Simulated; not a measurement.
# V_F-Pt_Mg (+1) in a 72-atom cell of MgF2 (P4_2/mnm), part 2 of 2

Wanted: the geometry of V_F-Pt_Mg at charge +1 in MgF2 (P4_2/mnm), and the states that it brings. We take a cell of 72 host atoms with 1 site emptied and Pt put on another atom's site.

Plane-wave PAW DFT, PBEsol; relaxation and single points of a defect supercell at fixed charge in a uniform background.

So far: The starting structure; Geometry, PBEsol.

## (3) Single point on the relaxed structure

Level of this step: plane-wave PAW DFT, PBEsol; single point of a charged defect supercell on the structure relaxed with PBEsol; PAW set soft_1.

Defect states can disperse in a cell of this size, so the energy is taken again at a 2×2×2 shifted mesh, on the relaxed structure. This run also reports how far each state near the gap is spread, and the spin density at the nuclei.

The sampling is now a 2×2×2 shifted mesh.

qp1_M2.point/input.yaml

```yaml
crystal:
  checkpoint: "../qp1_M2.relax.run"
  host: checkpoint
total_charge: 1
basis:
  ecutwfc: 420
  xc_grid: 2
hamiltonian:
  xc: pbesol
  pseudopotentials: { kind: paw, paw: { folder: soft_1 }, xc_functional: pbe }
kpoints:
  mp_grid: { grid: [2, 2, 2], shift: [0.5, 0.5, 0.5] }
magnetization:
  spin_polarized: true
  initial_magnetization: 2
  spin_locking: { lock_magnetization: hard }
scf:
  occupations: { method: fermi_dirac, width: 0.01 }
  max_iter: 80
output:
  forces: true
  eigenvalues: true
  charged_corrections:
    epsilon: [2.03, 2.03, 2.06]
    static_epsilon: [5.73, 5.73, 4.84]
    defect_position: [0.325866, 0.674134, 0.5]
  eigenstates: { localisation: true }
  populations: true
  efg: {}
checkpoint:
  read: "../qp1_M2.relax.run"
  write: "../qp1_M2.point.run"
  compress: false
  write_wavefunctions: false
  write_every: 100000
```

The run is started by

```bash
dft run input.yaml --threads 4 --pin off --max-ram 15073MiB --backend cpu --events-out ev --progress --plain --runs-dir out
```

Numbers of over 12 decimals in the logs are rounded to 6 here.

The program printed:

```text
[...]
crystal.checkpoint: the structure is that of <dir>, a `relax` run, at its step 7: its result, under pbesol at a charge of 1 e; 71 atoms read, 0 with a starting moment; crystal.structure_sha256 for this input is
Pt: output.efg is read without spin–orbit coupling, which moves field gradients at and beside such atoms by some per cent and up to a factor of two; PAW files take it under magnetization.noncollinear and magnetization.spin_orbit
[...]
Crystal: 71 atoms, lattice volume = 791.292 Å³
Basis set: ecut = 420 eV, 15483 PW (Γ), exchange–correlation on 128×128×128 points (8 copies of the dense FFT grid, shifted against one another)
Bands: 360, of which v1, the nominal top of the filled ones, is band 288 counted from 1 (287 counted from 0)
Symmetry: 1 space group operations
[...]
k-points: 4 of 8 (time reversal used)
[...]
Starting moments: Σ|m| = 2 μB on 71 of 71 sites; this step starts from the density that it was given
[...]
SCF iter   4: F=-94098.462284 eV  HF=-94098.462284 eV  |F-HF|=5.24e-10  |Δ(HF+E_count)|=   2.43e-8  Δρ=6.10e-7 (↑6.10e-7 ↓5.12e-7)  dr2=7.05e-9  dr2_m=8.19e-10  M=2.000 μB ∫|m|=2.059 μB  ethr=1.29e-11  ⟨swp⟩=3.0  Hψ=7036  notcnv=0
SCF 1 converged in 4 iterations: F = -94098.462284 eV  dr2 = 7.05e-9
[...]
SCF converged after 4 iterations
Magnetization: 2.0000 μB (289.0000 up, 287.0000 down)
Absolute magnetization: 2.0592 μB (∫|ρ↑−ρ↓|, with the PAW one-centre terms)
[...]
Per-site moments (μB) at R_I (Å): [(1.964693991523836e-5, 0.817658), (-2.9460249978882544e-6, 0.820112), (3.545682070775869e-5, 0.818819), [... 68 left out ...]
Free energy (F): -94098.462284 eV
[...]
Internal energy: -94098.462284 eV  (E = F + TS)
E sigma→0 (E₀):  -94098.462284 eV
Fermi energy:    5.438983 (↑ 6.673693, ↓ 4.797365) eV
[...]
--- Forces (eV/Å), atoms counted from 1 ---
  atom   1  Mg     0.00060351    -0.00078688     0.00078367
  atom   2  Mg    -0.00015844     0.00023524     0.00016790
  [... 19 atoms left out ...]
  atom  22  F      0.00094675    -0.00065493     0.00112057
  [... 2 atoms left out ...]
  atom  25  Pt    -0.00067524     0.00121275     0.00147278
  [... 1 atom left out ...]
  atom  27  F      0.00160018     0.00063668    -0.00121916
  atom  28  F     -0.00267366    -0.00218967    -0.00335192
  atom  29  F      0.00396913    -0.00451426     0.00029606
  [... 2 atoms left out ...]
  atom  32  F      0.00214165     0.00241045     0.00494353
  atom  33  F      0.00043102    -0.00117604    -0.00119668
  atom  34  F     -0.00060990    -0.00137313     0.00150774
  [... 26 atoms left out ...]
  atom  61  Mg    -0.00029752    -0.00022631    -0.00049898
  [... 5 atoms left out ...]
  atom  67  Mg    -0.00003057     0.00082869    -0.00050069
  [... 4 atoms left out ...]
  max |Σ_I F_I| component: 1.99e-5 eV/Å
--- PAW observables at the nuclei: V_zz in 10²¹ V/m², potentials from the cell's mean, atoms counted from 1 ---
  [... 42 lines on atoms farther from the defect left out ...]
  atom  22  F  V_zz =    -5.663304   η = 0.3546   by run symmetry: allowed
            electrostatic potential = -735.734465 V   contact ρ = 3114.731788 e/Å³   contact ρ_s (e/Å³): all electrons +0.003481, valence +0.005632
  [... 4 lines on atoms farther from the defect left out ...]
  atom  25  Pt V_zz =   +29.584095   η = 0.3376   by run symmetry: allowed
[...]
atom  27  F  V_zz =    +9.898348   η = 0.8196   by run symmetry: allowed
[...]
atom  28  F  V_zz =    +9.944305   η = 0.8153   by run symmetry: allowed
[...]
atom  29  F  V_zz =   +11.917944   η = 0.5936   by run symmetry: allowed
[...]
atom  32  F  V_zz =    +9.945160   η = 0.8153   by run symmetry: allowed
[...]
atom  33  F  V_zz =    -5.662924   η = 0.3551   by run symmetry: allowed
[...]
atom  34  F  V_zz =    +9.895722   η = 0.8198   by run symmetry: allowed
[...]
atom  61  Mg V_zz =    +1.892818   η = 0.0133   by run symmetry: allowed
[...]
atom  67  Mg V_zz =    +1.892159   η = 0.0133   by run symmetry: allowed
[...]
F Makov-Payne    = n/a  (the rows are of the electrons' constant alone; dft place-levels tells what screens the charge)
[...]
--- Band table (eV; the first three rows and the last of 8) ---
[...]
[... further k-points left out ...]
--- Löwdin populations: 71 sites ---
  site symbol       q [e]    m [muB]
     0     Mg      8.3425     0.0000
     1     Mg      8.3419    -0.0000
  [... 19 atoms left out ...]
    21      F      7.7724     0.0009
  [... 2 atoms left out ...]
    24     Pt     16.9015     1.4699
  [... 1 atom left out ...]
    26      F      7.6579     0.0765
    27      F      7.6574     0.0761
    28      F      7.6502     0.1550
  [... 2 atoms left out ...]
    31      F      7.6574     0.0761
    32      F      7.7724     0.0009
    33      F      7.6579     0.0765
  [... 26 atoms left out ...]
    60     Mg      8.3371     0.0059
  [... 5 atoms left out ...]
    66     Mg      8.3371     0.0059
  [... 4 atoms left out ...]
  spilling = 0.004253 (of n_electrons = 576.000000)
```

The job ended after 2.5 min (4 threads of Arm Neoverse V2, shared host; peak memory 5.4 GiB).

Reading the cycles: dr2 is the Hartree energy of the density residual (eV), the measure of convergence; HF is the Harris–Foulkes estimate of the energy, which meets the free energy F at convergence.

Under PBEsol at a 2×2×2 shifted mesh the largest force component on this structure is 0.00 eV/Å.

From eigenstates.tsv, first k-point; energies on the run's zero. The participation number counts the atoms that a state is spread over, of 71; bands count from 0.

| spin | band | energy (eV) | occupation | participation | largest share on | share |
| --- | --- | --- | --- | --- | --- | --- |
| down | 281 | 2.151 | 1.00 | 13.6 | F38 | 0.15 |
| down | 282 | 2.187 | 1.00 | 17.5 | F5 | 0.13 |
| down | 283 | 2.357 | 1.00 | 33.3 | F5 | 0.05 |
| down | 284 | 4.135 | 1.00 | 1.8 | Pt25 | 0.75 |
| down | 285 | 4.143 | 1.00 | 1.6 | Pt25 | 0.79 |
| down | 286 | 4.221 | 1.00 | 1.6 | Pt25 | 0.78 |
| down | 287 | 5.372 | 0.00 | 1.8 | Pt25 | 0.72 |
| down | 288 | 6.707 | 0.00 | 2.1 | Pt25 | 0.67 |
| down | 289 | 8.387 | 0.00 | 7.4 | Pt25 | 0.32 |
| down | 290 | 10.234 | 0.00 | 63.3 | Pt25 | 0.04 |
| down | 291 | 10.546 | 0.00 | 26.5 | Pt25 | 0.09 |
| up | 283 | 2.353 | 1.00 | 33.1 | F5 | 0.05 |
| up | 284 | 3.592 | 1.00 | 1.9 | Pt25 | 0.71 |
| up | 285 | 3.650 | 1.00 | 1.8 | Pt25 | 0.74 |
| up | 286 | 3.686 | 1.00 | 1.6 | Pt25 | 0.78 |
| up | 287 | 3.880 | 1.00 | 2.1 | Pt25 | 0.67 |
| up | 288 | 5.505 | 1.00 | 2.4 | Pt25 | 0.62 |
| up | 289 | 7.843 | 0.00 | 6.2 | Pt25 | 0.36 |
| up | 290 | 10.174 | 0.00 | 65.8 | Pt25 | 0.03 |
| up | 291 | 10.411 | 0.00 | 21.9 | Pt25 | 0.12 |
| up | 292 | 11.064 | 0.00 | 55.7 | F22 | 0.03 |
| up | 293 | 11.652 | 0.00 | 51.2 | F39 | 0.03 |

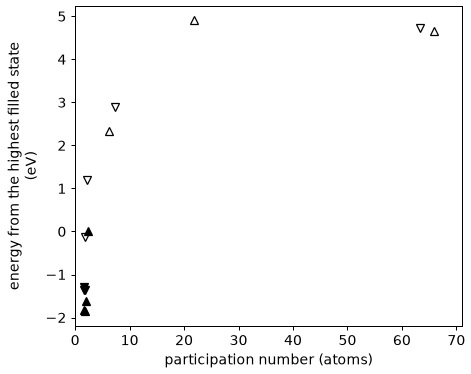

States next to the filling edge at the first k-point: energy against spread. Filled marks are occupied, open marks empty; triangles up and down are the spins.

Under PBEsol at the first k-point of a 2×2×2 shifted mesh, the highest filled state is spin up, spread over 2 of 71 atoms, and the lowest empty one, 0.13 eV below it, is spin down, spread over 2 of 71 atoms.

Valence electrons by atom (Löwdin), nearest atoms first, with the excess over far atoms of the same element, which can also hold differences between inequivalent host sites (the log counts sites from 0):

| atom | distance from the centre (Å) | electrons | excess |
| --- | --- | --- | --- |
| Pt25 | 0.93 | 16.901 | - |
| F32 | 2.33 | 7.657 | -0.117 |
| F34 | 2.33 | 7.658 | -0.117 |
| F28 | 2.33 | 7.657 | -0.117 |
| F27 | 2.34 | 7.658 | -0.117 |
| Mg67 | 2.96 | 8.337 | -0.005 |
| Mg61 | 2.96 | 8.337 | -0.005 |
| F29 | 3.05 | 7.650 | -0.124 |

The largest moments in the atoms' spheres: Pt25 1.11, F29 0.13, F27 0.07, F34 0.07, F32 0.07, F28 0.07 μB.

Isotropic hyperfine couplings from the contact spin densities (Fermi contact term with core polarisation, no dipolar part), the largest:

| atom | isotope | distance from the centre (Å) | contact spin density (e/Å³) | A (MHz) |
| --- | --- | --- | --- | --- |
| Pt25 | 195Pt | 0.93 | 6.49 | 469.0 |
| F29 | 19F | 3.05 | 0.983 | 306.3 |
| F27 | 19F | 2.34 | 0.644 | 200.8 |
| F34 | 19F | 2.33 | 0.644 | 200.8 |
| F32 | 19F | 2.33 | 0.638 | 199.0 |
| F28 | 19F | 2.33 | 0.638 | 198.9 |
| F45 | 19F | 5.58 | 0.0349 | 10.9 |
| F47 | 19F | 3.44 | 0.0101 | 3.1 |
| F64 | 19F | 3.32 | 0.00878 | 2.7 |
| F9 | 19F | 3.32 | 0.00878 | 2.7 |

From the caveats of place-levels on the PBEsol run of this state at a 2×2×2 shifted mesh, each cut to its opening words:

- charge +1 (2 μB): the far atoms show a dipole or second moment of the defect's charge, for which the correction takes or leaves out 0.059 eV: further moments aren't read, and [...]
- charge +1 (2 μB): its displacements don't fall off away from the defect: farther atoms stand 0.035 Å off the host's places
- charge +1 (2 μB): its moments are held at its close (magnetization.spin_locking), by a field of 0.067 eV a Bohr magneton, and its energy and levels are of the state that this [...]
- charge +1 (2 μB): flagged: stability check not made

## (4) Summary of results

| Quantity | Value |
| --- | --- |
| charge | +1 |
| total moment | 2.00 μB, locked in the input |
| energy over the lowest state of this charge, uncorrected | 1.11 eV |
| energy gained in the first finished relaxation of this state as set up | 2.08 eV, from the randomly displaced start |
| largest displacement from the ideal sites | 0.22 Å |
| atoms nearest to the centre | Pt 0.93, F 2.33, F 2.33, F 2.33, F 2.34, Mg 2.96, Mg 2.96 Å |
| correction by place-levels, image charge and alignment (PBEsol) | 0.54 eV |
| highest filled state at the first k-point | spin up, spread over 2 of 71 atoms |
| lowest empty state at the first k-point | 0.13 eV below it, spin down, spread over 2 of 71 atoms |
| largest moment in an atom's sphere | 1.11 μB on Pt25 |
| largest contact hyperfine coupling | 469 MHz (195Pt, Pt25) |

In words: At charge +1 the cell relaxes by 2.08 eV from its start (a figure that depends in part on that start) in its first finished relaxation; after the last one (PBEsol) atoms stand up to 0.22 Å from the ideal sites; at the first k-point the highest filled state is spread over 2 of 71 atoms and the lowest empty one lies 0.13 eV below it. place-levels (PBEsol) holds charge +1 at 0 μB (lowest) and 2 μB (1.10 eV over the lowest), and puts (+2/+1) at 0.93 eV and (+1/0) at 3.64 eV above the valence top, with a gap of 6.89 eV. Another run of this charge, with another spin or start, lies 1.11 eV lower under PBEsol at a 2×2×2 shifted mesh, so this is not the ground state. The energy fell by 2.081 eV from the randomly displaced start; against the sites as typed, Mg67 ends farthest off, by 0.22 Å, once the mean shift is taken out. Limits: PBEsol makes the gap too small and tends to spread out bound carriers; spin–orbit coupling, which can matter with heavy atoms, is left out.

[Logs are printed without paths, hosts, clocks, repeated set-up lines and the standing remarks that a program may print on its own settings, such as how far it seeks lower states.]

[Hosts, paths, dates, database ids (printed as entryN), source tags and the programs' standing remarks are cut or masked in the printed files.]

[A defect's name tells the site on which it was built; relaxed atoms can leave that site.]

[For some hosts the program warned that the k-mesh of the response run may be too coarse for force constants and the static dielectric constant; such warnings are not shown here.]
